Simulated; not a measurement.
# Single-point calculation, with input and output: Al12HO

System: Al12HO (slab, 14 atoms in the cell).
Method: DFT, PBE, plane waves, PAW, PAW set soft_1, spin-polarised.

The structure derives from an entry of the Crystallography Open Database. Some settings of this run were made unusual or wrong on purpose. Figures and captions count atoms from 1; the log counts them from 0 in places.

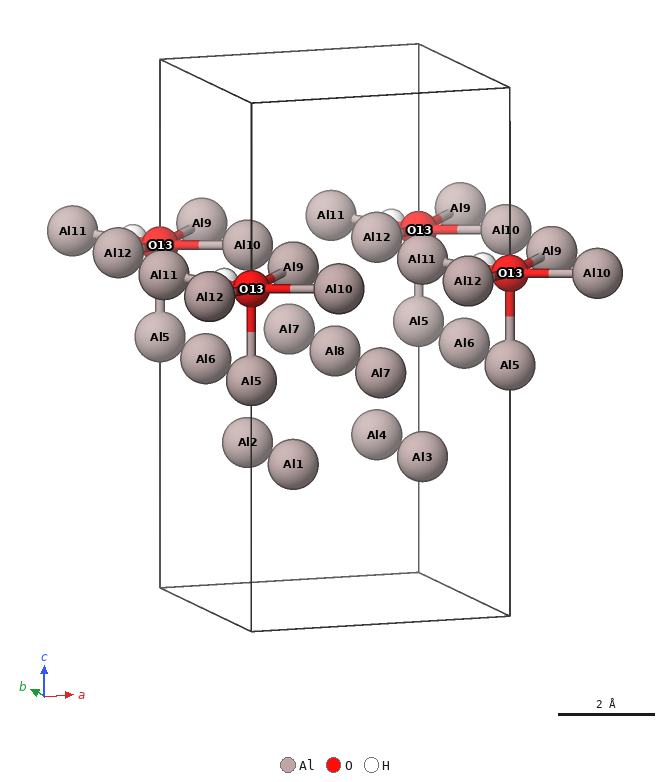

Fig. 1: The structure (ball-and-stick view of the cell of the calculation, with the vacuum cut short, seen slightly off an axis; atoms are numbered from 1 in the order of the input). An atom can appear more than once, as a periodic image.

**The input**
```yaml
crystal:
  lattice:
    - [5.7135165837, 0.0, 0.0]
    - [0.0, 5.7135165837, 0.0]
    - [0.0, 0.0, 22.1746954375]
  atoms:
    - { symbol: Al, position: [0.25, 0.25, 0.1803857921] }
    - { symbol: Al, position: [0.25, 0.75, 0.1803857921] }
    - { symbol: Al, position: [0.75, 0.25, 0.1803857921] }
    - { symbol: Al, position: [0.75, 0.75, 0.1803857921] }
    - { symbol: Al, position: [0.0, 0.0, 0.2744050924] }
    - { symbol: Al, position: [0.0, 0.5, 0.2744050924] }
    - { symbol: Al, position: [0.5, 0.0, 0.2744050924] }
    - { symbol: Al, position: [0.5, 0.5, 0.2744050924] }
    - { symbol: Al, position: [0.25, 0.25, 0.3686497278] }
    - { symbol: Al, position: [0.25, 0.75, 0.3686497278] }
    - { symbol: Al, position: [0.75, 0.25, 0.3686497278] }
    - { symbol: Al, position: [0.75, 0.75, 0.3686497278] }
    - { symbol: O, position: [0.0, 0.0, 0.3618852606], spin: 1.0 }
    - { symbol: H, position: [-0.0452994301, 0.1690597747, 0.3618852606] }
basis:
  ecutwfc: 420
kpoints:
  mp_grid: { grid: [1, 1, 1] }
hamiltonian:
  xc: pbe
  pseudopotentials: { kind: paw, paw: { folder: soft_1 } }
scf:
  occupations: { method: gaussian, width: 0.1 }
  max_iter: 50
output:
  forces: true
  eigenvalues: true
magnetization:
  spin_polarized: true
efield:
  axis: 3
  dipole_correction: true
  ramp_width: 0.04
```

Run on 1 thread of Arm Neoverse V2, 24 GiB of memory available, shared host.

Run as:
```bash
dft run input.yaml --threads 1 --pin off --max-ram 3072MiB --backend cpu --events-out ev --progress --plain --runs-dir out
```

**What the program printed**
```
Engine: dft, aarch64-unknown-linux-gnu
Pseudopotentials: kind: paw
Pseudopotential: Al, paw, valence charge 3, recommended cutoff 420 eV (normal), [file]
Pseudopotential: O, paw, valence charge 6, recommended cutoff 420 eV (normal), [file]
Pseudopotential: H, paw, valence charge 1, recommended cutoff 420 eV (normal), [file]
Functional definition: PBE
  parameter kappa = 0.804
  parameter beta = 0.06672455060314922
  exchange = pbe_x(kappa = kappa, mu = beta*pi^2/3)
  correlation = pbe_c(beta = beta)
Crystal: 14 atoms, lattice volume = 723.877 Å³
Basis set: ecut = 420 eV, 14199 PW (Γ), exchange–correlation on 80×80×300 points (8 copies of the dense FFT grid, shifted against one another)
Bands: 36, of which v1, the nominal top of the filled ones, is band 22 counted from 1 (21 counted from 0)
Symmetry: 1 space group operations
k-points: 1
Non-local potential: Al, projectors of the file, l = 0: 2, l = 1: 2, l = 2: 1
Non-local potential: O, projectors of the file, l = 0: 2, l = 1: 2, l = 2: 1
Non-local potential: H, projectors of the file, l = 0: 2, l = 1: 1
PAW form: soft (Blöchl's): semilocal exchange-correlation on the pseudo side does not see the compensation charge
PAW one-centre angular grid: Al, 110 points (default); XC on 64 Gauss nodes
PAW one-centre angular grid: O, 110 points (default); XC on 64 Gauss nodes
PAW one-centre angular grid: H, 110 points (default); XC on 64 Gauss nodes
Initial density: superposition of atomic densities (neutral atoms: chi_scale 0, normalization atom)
Starting moments: Σ|m| = 1 μB on 1 of 14 sites
Initial wavefunctions: pseudopotential atomic-orbital guess
Functional: x = pbe(κ = 0.804, μ = 0.2195149727645171), c = pbe(β = 0.06672455060314922)
SCF iter   1: F=—  HF=-7026.962934 eV  |F-HF|=—  |Δ(HF+E_count)|=         —  Δρ=2.28e-2 (↑1.17e-2 ↓2.28e-2)  dr2=2.20e1  dr2_m=5.94e-1  M=0.367 μB ∫|m|=0.527 μB  β_m=0.30  ethr=3.10e-3  p=-0.000 e·Å  D=-1.35e-8 V/Å  ΔV_dip=0.00 eV  dr2_dipole=5.37e-2  V_vac-E_F(+/−)=6.64/6.64 eV  ⟨swp⟩=12.0  Hψ=496  notcnv=0
efield: sawtooth ramp at fractional position 0.7545 (placed from the atoms, in the widest stretch of the axis that holds none; the zero of the levels goes with the place), width 0.0400; the density the first Hamiltonian is built on has a dipole p = -0.000 e·Å; the dipole correction subtracts the counter field D = -1.35e-8 V/Å, which shifts the + side's vacuum level by +0.00 eV against the − side's; the planar-averaged density in the ramp window peaks in size at 2.0e-7 e/Å³
preconditioner: auto → LDOS  [metal: Δε(μ)=0.057 eV  Ē_g=6.655 eV  σ=0.100 eV  W_gap=0.31  n_scr=68 (ndim 8)  ℏωp=8.6 eV  f_vac=0.562  D(μ)=13.26/eV (n_scr^D=84)]
spin=Collinear: LDOS preconditioning applied to the charge; magnetization (m = ρ↑ − ρ↓) channel mixes plain (no charge-response kernel on spin).
SCF iter   2: F=—  HF=-7024.588431 eV  |F-HF|=—  |Δ(HF+E_count)|=    2.37e0  Δρ=1.67e-2 (↑7.79e-3 ↓1.67e-2)  dr2=9.31e0  dr2_m=3.26e-1  M=0.323 μB ∫|m|=0.483 μB  β_m=0.30  ethr=3.10e-3  p=0.019 e·Å  D=4.83e-3 V/Å  ΔV_dip=-0.11 eV  dr2_dipole=1.12e-1  V_vac-E_F(+/−)=5.81/5.92 eV  ⟨swp⟩=2.5  Hψ=141  notcnv=0  defer=18  κ⁻¹=1.0e0(r=1)
SCF iter   3: F=—  HF=-7022.860097 eV  |F-HF|=—  |Δ(HF+E_count)|=    1.73e0  Δρ=9.87e-3 (↑5.36e-3 ↓9.87e-3)  dr2=1.43e0  dr2_m=1.86e-1  M=0.277 μB ∫|m|=0.425 μB  β_m=0.30  ethr=3.10e-3  p=0.020 e·Å  D=5.07e-3 V/Å  ΔV_dip=-0.11 eV  dr2_dipole=1.06e-1  V_vac-E_F(+/−)=4.69/4.81 eV  ⟨swp⟩=3.0  Hψ=114  notcnv=0  defer=18  κ⁻¹=1.5e-2(r=2)
SCF iter   4: F=—  HF=-7022.837447 eV  |F-HF|=—  |Δ(HF+E_count)|=   2.26e-2  Δρ=5.66e-3 (↑4.83e-3 ↓5.66e-3)  dr2=2.93e-1  dr2_m=1.05e-1  M=0.323 μB ∫|m|=0.445 μB  β_m=0.30  ethr=3.10e-3  p=-0.026 e·Å  D=-6.48e-3 V/Å  ΔV_dip=0.14 eV  dr2_dipole=2.05e-2  V_vac-E_F(+/−)=4.49/4.35 eV  ⟨swp⟩=4.0  Hψ=114  notcnv=0  defer=12  κ⁻¹=5.1e-3(r=3)
SCF iter   5: F=—  HF=-7022.911766 eV  |F-HF|=—  |Δ(HF+E_count)|=   7.43e-2  Δρ=3.91e-3 (↑3.91e-3 ↓3.87e-3)  dr2=1.00e-1  dr2_m=6.16e-2  M=0.391 μB ∫|m|=0.495 μB  β_m=0.30  ethr=6.82e-4  p=-0.041 e·Å  D=-1.03e-2 V/Å  ΔV_dip=0.23 eV  dr2_dipole=5.82e-4  V_vac-E_F(+/−)=4.42/4.19 eV  ⟨swp⟩=2.0  Hψ=95  notcnv=0  defer=12  κ⁻¹=3.8e-3(r=4)
SCF iter   6: F=—  HF=-7022.973465 eV  |F-HF|=—  |Δ(HF+E_count)|=   6.17e-2  Δρ=2.71e-3 (↑2.62e-3 ↓2.71e-3)  dr2=3.84e-2  dr2_m=3.59e-2  M=0.473 μB ∫|m|=0.564 μB  β_m=0.30  ethr=2.33e-4  p=-0.040 e·Å  D=-1.01e-2 V/Å  ΔV_dip=0.22 eV  dr2_dipole=1.42e-4  V_vac-E_F(+/−)=4.39/4.16 eV  ⟨swp⟩=2.0  Hψ=115  notcnv=0  defer=12  κ⁻¹=5.8e-4(r=5)
SCF iter   7: F=—  HF=-7022.997685 eV  |F-HF|=—  |Δ(HF+E_count)|=   2.42e-2  Δρ=2.01e-3 (↑2.01e-3 ↓1.93e-3)  dr2=1.56e-2  dr2_m=2.20e-2  M=0.565 μB ∫|m|=0.650 μB  β_m=1.13  ethr=8.93e-5  p=-0.042 e·Å  D=-1.05e-2 V/Å  ΔV_dip=0.23 eV  dr2_dipole=2.01e-4  V_vac-E_F(+/−)=4.37/4.13 eV  ⟨swp⟩=2.5  Hψ=111  notcnv=0  defer=12
Mixer restart at iter 7: flushing history
spin-set hold released at iteration 7 (site moments contracting): the magnetisation degrees of freedom join the quasi-Newton model from the next iteration; the mixer history was flushed
SCF iter   8: F=—  HF=-7023.022207 eV  |F-HF|=—  |Δ(HF+E_count)|=   2.45e-2  Δρ=8.66e-4 (↑8.29e-4 ↓8.66e-4)  dr2=1.17e-2  dr2_m=2.28e-3  M=0.855 μB ∫|m|=0.957 μB  β_m=0.34  ethr=3.62e-5  p=-0.042 e·Å  D=-1.04e-2 V/Å  ΔV_dip=0.23 eV  dr2_dipole=2.75e-4  V_vac-E_F(+/−)=4.38/4.14 eV  ⟨swp⟩=2.0  Hψ=104  notcnv=0  defer=12
density mixer auto → msr1: a metal under ldos (density of states about μ 1.03 of a free-electron gas's, 68 screened modes)
SCF iter   9: F=—  HF=-7023.035069 eV  |F-HF|=—  |Δ(HF+E_count)|=   1.29e-2  Δρ=6.74e-4 (↑6.36e-4 ↓6.74e-4)  dr2=6.65e-3  dr2_m=1.53e-3  M=0.933 μB ∫|m|=1.057 μB  β_m=0.67  ethr=2.73e-5  p=-0.042 e·Å  D=-1.04e-2 V/Å  ΔV_dip=0.23 eV  dr2_dipole=1.06e-4  V_vac-E_F(+/−)=4.39/4.16 eV  ⟨swp⟩=3.0  Hψ=101  notcnv=0  defer=12
SCF iter  10: F=—  HF=-7023.051075 eV  |F-HF|=—  |Δ(HF+E_count)|=   1.60e-2  Δρ=1.60e-4 (↑1.28e-4 ↓1.60e-4)  dr2=2.09e-3  dr2_m=4.14e-5  M=0.992 μB ∫|m|=1.180 μB  β_m=0.68  ethr=1.55e-5  p=-0.038 e·Å  D=-9.58e-3 V/Å  ΔV_dip=0.21 eV  dr2_dipole=5.49e-4  V_vac-E_F(+/−)=4.39/4.18 eV  ⟨swp⟩=2.0  Hψ=103  notcnv=0  defer=12
SCF iter  11: F=—  HF=-7023.051780 eV  |F-HF|=—  |Δ(HF+E_count)|=   7.05e-4  Δρ=1.26e-4 (↑1.19e-4 ↓1.26e-4)  dr2=9.00e-3  dr2_m=1.49e-5  M=0.994 μB ∫|m|=1.194 μB  β_m=0.51  ethr=4.86e-6  p=-0.046 e·Å  D=-1.15e-2 V/Å  ΔV_dip=0.25 eV  dr2_dipole=3.12e-3  V_vac-E_F(+/−)=4.41/4.16 eV  ⟨swp⟩=2.0  Hψ=100  notcnv=0  defer=12  recentre
SCF iter  12: F=—  HF=-7023.051414 eV  |F-HF|=—  |Δ(HF+E_count)|=   3.66e-4  Δρ=8.19e-5 (↑8.19e-5 ↓6.97e-5)  dr2=4.50e-4  dr2_m=8.38e-6  M=0.994 μB ∫|m|=1.195 μB  β_m=0.44  ethr=4.86e-6  p=-0.040 e·Å  D=-1.00e-2 V/Å  ΔV_dip=0.22 eV  dr2_dipole=8.69e-5  V_vac-E_F(+/−)=4.40/4.18 eV  ⟨swp⟩=2.0  Hψ=64  notcnv=0  defer=12
SCF iter  13: F=—  HF=-7023.051418 eV  |F-HF|=—  |Δ(HF+E_count)|=   3.12e-6  Δρ=3.60e-5 (↑2.74e-5 ↓3.60e-5)  dr2=3.58e-5  dr2_m=3.09e-6  M=0.994 μB ∫|m|=1.196 μB  β_m=0.42  ethr=1.05e-6  p=-0.041 e·Å  D=-1.02e-2 V/Å  ΔV_dip=0.23 eV  dr2_dipole=1.61e-6  V_vac-E_F(+/−)=4.40/4.18 eV  ⟨swp⟩=2.0  Hψ=93  notcnv=0  defer=12
SCF iter  14: F=—  HF=-7023.051434 eV  |F-HF|=—  |Δ(HF+E_count)|=   1.61e-5  Δρ=1.63e-5 (↑1.63e-5 ↓1.61e-5)  dr2=9.38e-6  dr2_m=1.27e-6  M=0.994 μB ∫|m|=1.198 μB  β_m=0.40  ethr=8.32e-8  p=-0.041 e·Å  D=-1.02e-2 V/Å  ΔV_dip=0.23 eV  dr2_dipole=4.50e-7  V_vac-E_F(+/−)=4.40/4.17 eV  ⟨swp⟩=2.5  Hψ=119  notcnv=0  defer=12
SCF iter  15: F=—  HF=-7023.051439 eV  |F-HF|=—  |Δ(HF+E_count)|=   5.69e-6  Δρ=1.10e-5 (↑1.05e-5 ↓1.10e-5)  dr2=1.37e-6  dr2_m=6.68e-7  M=0.994 μB ∫|m|=1.199 μB  β_m=0.44  ethr=2.18e-8  p=-0.041 e·Å  D=-1.02e-2 V/Å  ΔV_dip=0.23 eV  dr2_dipole=2.10e-7  V_vac-E_F(+/−)=4.40/4.18 eV  ⟨swp⟩=2.0  Hψ=88  notcnv=0  defer=12
SCF iter  16: F=—  HF=-7023.051443 eV  |F-HF|=—  |Δ(HF+E_count)|=   3.72e-6  Δρ=6.71e-6 (↑6.71e-6 ↓6.66e-6)  dr2=1.98e-7  dr2_m=2.78e-7  M=0.994 μB ∫|m|=1.200 μB  β_m=0.50  ethr=3.18e-9  p=-0.041 e·Å  D=-1.02e-2 V/Å  ΔV_dip=0.23 eV  dr2_dipole=2.31e-9  V_vac-E_F(+/−)=4.40/4.17 eV  ⟨swp⟩=2.5  Hψ=120  notcnv=0  defer=12
SCF iter  17: F=—  HF=-7023.051445 eV  |F-HF|=—  |Δ(HF+E_count)|=   1.75e-6  Δρ=3.56e-6 (↑3.56e-6 ↓3.40e-6)  dr2=7.28e-8  dr2_m=7.37e-8  M=0.994 μB ∫|m|=1.201 μB  β_m=0.53  ethr=2.33e-10  p=-0.041 e·Å  D=-1.02e-2 V/Å  ΔV_dip=0.23 eV  dr2_dipole=6.07e-11  V_vac-E_F(+/−)=4.40/4.18 eV  ⟨swp⟩=24.0  Hψ=559  notcnv=0
SCF iter  18: F=—  HF=-7023.051445 eV  |F-HF|=—  |Δ(HF+E_count)|=   4.47e-7  Δρ=1.88e-6 (↑1.65e-6 ↓1.88e-6)  dr2=3.98e-8  dr2_m=1.83e-8  M=0.994 μB ∫|m|=1.201 μB  β_m=0.52  ethr=1.69e-10  p=-0.041 e·Å  D=-1.02e-2 V/Å  ΔV_dip=0.23 eV  dr2_dipole=2.89e-12  V_vac-E_F(+/−)=4.40/4.18 eV  ⟨swp⟩=7.0  Hψ=268  notcnv=0
SCF iter  19: F=—  HF=-7023.051445 eV  |F-HF|=—  |Δ(HF+E_count)|=   1.08e-7  Δρ=8.57e-7 (↑8.57e-7 ↓8.18e-7)  dr2=4.96e-8  dr2_m=3.83e-9  M=0.994 μB ∫|m|=1.201 μB  β_m=0.53  ethr=9.25e-11  p=-0.041 e·Å  D=-1.02e-2 V/Å  ΔV_dip=0.23 eV  dr2_dipole=1.56e-8  V_vac-E_F(+/−)=4.40/4.18 eV  ⟨swp⟩=5.0  Hψ=241  notcnv=0
SCF iter  20: F=—  HF=-7023.051445 eV  |F-HF|=—  |Δ(HF+E_count)|=   3.29e-8  Δρ=7.15e-7 (↑5.66e-7 ↓7.15e-7)  dr2=1.16e-7  dr2_m=1.41e-9  M=0.994 μB ∫|m|=1.201 μB  β_m=0.40  ethr=9.25e-11  p=-0.041 e·Å  D=-1.02e-2 V/Å  ΔV_dip=0.23 eV  dr2_dipole=4.18e-8  V_vac-E_F(+/−)=4.40/4.17 eV  ⟨swp⟩=6.0  Hψ=229  notcnv=0  recentre
SCF iter  21: F=—  HF=-7023.051445 eV  |F-HF|=—  |Δ(HF+E_count)|=   4.03e-9  Δρ=4.34e-7 (↑4.34e-7 ↓4.32e-7)  dr2=4.68e-9  dr2_m=1.10e-9  M=0.994 μB ∫|m|=1.201 μB  β_m=0.48  ethr=9.25e-11  p=-0.041 e·Å  D=-1.02e-2 V/Å  ΔV_dip=0.23 eV  dr2_dipole=1.54e-9  V_vac-E_F(+/−)=4.40/4.18 eV  ⟨swp⟩=3.0  Hψ=211  notcnv=0
SCF iter  22: F=—  HF=-7023.051445 eV  |F-HF|=—  |Δ(HF+E_count)|=   9.83e-9  Δρ=2.86e-7 (↑2.86e-7 ↓2.74e-7)  dr2=2.46e-9  dr2_m=3.62e-10  M=0.994 μB ∫|m|=1.201 μB  β_m=0.44  ethr=1.09e-11  p=-0.041 e·Å  D=-1.02e-2 V/Å  ΔV_dip=0.23 eV  dr2_dipole=4.11e-10  V_vac-E_F(+/−)=4.40/4.18 eV  ⟨swp⟩=4.0  Hψ=184  notcnv=0
SCF iter  23: F=—  HF=-7023.051445 eV  |F-HF|=—  |Δ(HF+E_count)|=   1.79e-9  Δρ=1.82e-7 (↑1.80e-7 ↓1.82e-7)  dr2=1.19e-9  dr2_m=1.61e-10  M=0.994 μB ∫|m|=1.201 μB  β_m=0.41  ethr=5.73e-12  p=-0.041 e·Å  D=-1.02e-2 V/Å  ΔV_dip=0.23 eV  dr2_dipole=2.20e-10  V_vac-E_F(+/−)=4.40/4.18 eV  ⟨swp⟩=3.0  Hψ=133  notcnv=0
SCF iter  24: F=-7023.051445 eV  HF=-7023.051445 eV  |F-HF|=2.56e-10  |Δ(HF+E_count)|=  8.79e-10  Δρ=1.19e-7 (↑1.19e-7 ↓1.03e-7)  dr2=2.45e-10  dr2_m=6.46e-11  M=0.994 μB ∫|m|=1.201 μB  ethr=2.78e-12  p=-0.041 e·Å  D=-1.02e-2 V/Å  ΔV_dip=0.23 eV  dr2_dipole=1.90e-16  V_vac-E_F(+/−)=4.40/4.18 eV  ⟨swp⟩=2.5  Hψ=135  notcnv=0
SCF 1 converged in 24 iterations: F = -7023.051445 eV  dr2 = 2.45e-10
  greatest PAW one-centre occupation: 0.883 electrons in one spin orbital (limit 2), on the O atom at site 12 (counted from 0), in its partial waves of l = 0
```

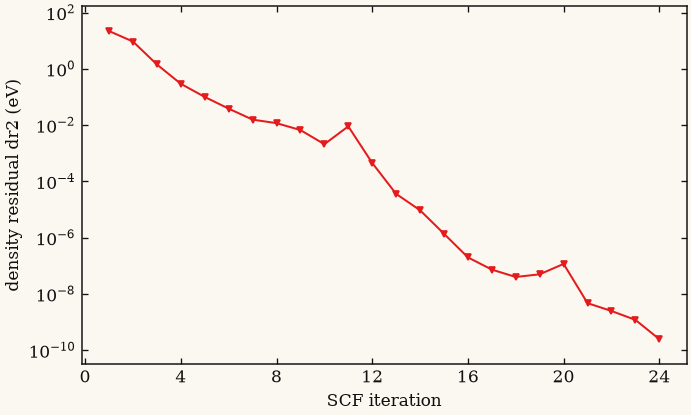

Fig. 2: Convergence of the self-consistent field: density residual dr2 against the SCF iteration. The residual falls unevenly and jumps up by a factor of two or more 2 times on the way down.

```
SCF converged after 24 iterations
Magnetization: 0.9943 μB (21.9972 up, 21.0028 down)
Absolute magnetization: 1.2084 μB (∫|ρ↑−ρ↓|, with the PAW one-centre terms)
Spin contamination: 0.0067 ħ² per cell (⟨S²⟩ above its minimum at these occupations)
Per-site moments (μB) at R_I (Å): [(0.02359322161731403, 1.178412795388125), (0.04002267151189268, 1.178412795388125), (0.02642570560786558, 1.178412795388125), (0.043159187513929366, 1.178412795388125), (0.00018590950828685154, 0.8001865107457121), (0.11357467923930836, 1.1225183526113711), (0.09602317255922879, 1.178412795388125), (0.007046359801831417, 1.178412795388125), (0.004309419233782788, 0.7242871366611383), (0.003469551540933161, 0.8355578219309722), (0.0012196955378853914, 0.5224657164971095), (0.004799976255459839, 0.8355578219309722), (0.0051696575665838625, 0.41250000003887694), (0.005098817282592957, 0.41250000003887694)]
Free energy (F): -7023.051445 eV
Harris-Foulkes:  -7023.051445 eV  (|F-HF|=2.56e-10)
Internal energy: -7023.050213 eV  (E = F + TS)
E sigma→0 (E₀):  -7023.050829 eV
Entropy (-TS):   -0.001233 eV (-0.088 meV/atom)
Fermi energy:    -0.810554 eV
Dipole field:    D = -0.010174 V/Å  (p = -0.040700 e·Å, saw-weighted, corrected)
Work function:   Φ+ = 4.4007 eV   Φ− = 4.1751 eV
Levels:          The Fermi level and band energies are counted from a zero that moves with the ramp; work functions are not
--- Per-component energies (eV) ---
  E_band       = -263.961461
  E_kinetic    = 448.658713
  E_local      = -10374.434690  (includes V_loc(G=0)·N_el)
  E_nonlocal   = 178.492538
  E_hartree    = 5006.916191
  E_xc         = -525.420635
  E_vxc        = -442.885288  (∫ρ·V_xc dr)
  E_paw        = -5797.547196  (= ΣΔE_a)
  E_vpaw       = -87.763917  (= ΣTr[D̂ρ^β])
  E_aug_tail   = -0.000410  (compensation charges beyond the density's cutoff)
  E_efield     = 0.000207  (sawtooth field / dipole correction)
  E_vefield    = 0.138083  (∫n·V_field dr)
  E_ewald      = 4040.285069
  E_smearing   = -0.001233  (= −TS)
  E_closure    = 0.000000  (closes the sum)
  Σ components = -7023.051445   (vs F -7023.051445, Δ=0.00e0)
--- Forces (eV/Å), atoms counted from 1 ---
  atom   1  Al    -0.26771970    -0.27608197     1.05995825
  atom   2  Al    -0.10637719     0.17187347     1.07387122
  atom   3  Al     0.25430270    -0.23189895     1.14221446
  atom   4  Al     0.15714494     0.22155998     1.07879116
  atom   5  Al     0.09156692    -0.18484392    -2.43713603
  atom   6  Al    -0.01904402    -0.08306846    -0.38894648
  atom   7  Al     0.02226645    -0.13448932    -0.29717730
  atom   8  Al     0.05989823     0.05354370     0.10232641
  atom   9  Al     3.47821151     2.70437960    -0.36800830
  atom  10  Al     2.37849084    -2.06448329    -0.50123099
  atom  11  Al   -12.30440392     6.20636546     0.81359605
  atom  12  Al    -2.19527119    -1.90683041    -0.59495392
  atom  13  O      1.98646660    -5.52031777     0.05965674
  atom  14  H      6.46446328     1.04428981    -0.74291927
  max |Σ_I F_I| component: 4.20e-5 eV/Å
--- Band table (eV) ---
  k-point 0 ↑: bands = ["-25.8064", "-14.1864", "-10.8066", "-10.5780", "-9.5184", "-8.2346", "-6.2368", "-5.7590", "-5.6746", "-5.4123", "-5.0894", "-4.4119", "-3.6604", "-3.5488", "-2.9247", "-2.1857", "-2.1307", "-2.0942", "-1.3798", "-1.3218", "-1.2559", "-1.0061", "-0.4234", "-0.0704", "0.2697", "0.4263", "0.5494", "0.9933", "1.0427", "1.1103", "2.1000", "2.2774", "2.5921", "2.7212", "2.8623", "3.0270"]
  k-point 0 ↓: bands = ["-25.7824", "-14.1330", "-10.7806", "-10.5329", "-9.4783", "-8.1520", "-6.0852", "-5.6937", "-5.6288", "-5.4023", "-4.9348", "-4.2335", "-3.5968", "-3.5055", "-2.8894", "-2.0838", "-2.0501", "-2.0311", "-1.3369", "-1.2340", "-1.1750", "-0.6150", "-0.3812", "0.0217", "0.3596", "0.5111", "0.5964", "1.0579", "1.0994", "1.1520", "2.3018", "2.5125", "2.7339", "2.7899", "2.9321", "3.0935"]
```

**Outcome**

| quantity | value |
| --- | --- |
| outcome | converged |
| electrons treated | 43 |
| free energy | −7023.0514 eV |
| Fermi energy | −0.811 eV |
| gap on the k-point mesh | 0.39 eV |
| net moment of the cell | 0.99 μB |
| integrated absolute moment | 1.21 μB |
| largest force (length of the vector) | 13.805 eV/Å |
| wall time | 14 s |
| peak memory | 0.6 GiB |

**What went wrong**

A setting was made wrong on purpose: one k-point for a small cell (`kpoints.mp_grid.grid`). One point cannot sample the zone of a small cell. The run converged all the same; its numbers are those of the faulty input and shouldn't be used. The program warns: the state was not tested for a lower one. So coarse a mesh can miss the band edges, so the true gap of this method can be much smaller, or zero.
